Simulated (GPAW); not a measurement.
# Dielectric function of SiC

Moissanite 3C (SiC) in the cubic space group F4̄3m, with a = 4.358 Å. The response was computed with revPBE in GPAW, with local fields in the random-phase approximation (RPA), on a mesh of 16 × 16 × 16 k-points, with Lorentzian lines of 0.30 eV full width, widened afterwards by a Gaussian of 0.47 eV to dampen the ripples of the k-mesh.

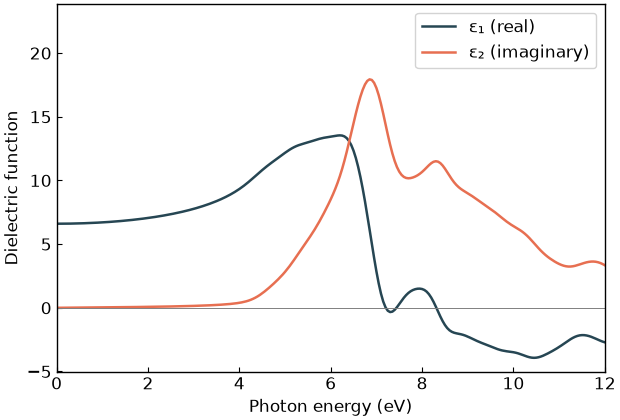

**What refractive index does the plot give for light well below the gap?** √6.60 = 2.57.

**At which photon energy is ε₂ largest?** At 6.9 eV.

Weak waves in the curves can still stem from the k-mesh. The attraction between electron and hole is left out; it would move strength to lower energies. The smallest gap of all, 1.35 eV on the mesh, is indirect; the weak absorption that sets in there needs phonons and is missing here. revPBE as a rule gives too small gaps, so direct absorption probably starts at a higher energy in the real crystal.

Wall times in the study that this comes from, which may hold more runs than are used here (GPAW, revPBE, SiC, 2 atoms, cutoff 500 eV), all on 1 thread of Arm Neoverse V2, shared host:

| run | k-mesh | local-field cutoff | wall time |
| --- | --- | --- | --- |
| SCF | 9×9×9 | – | 3.2 s |
| states at fixed density | 16×16×16 | – | 17 s |
| dielectric function | 16×16×16 | 80 eV | 3.5 s |

Each time is that of one step. Some steps read the files of earlier runs, which need not all be listed here.
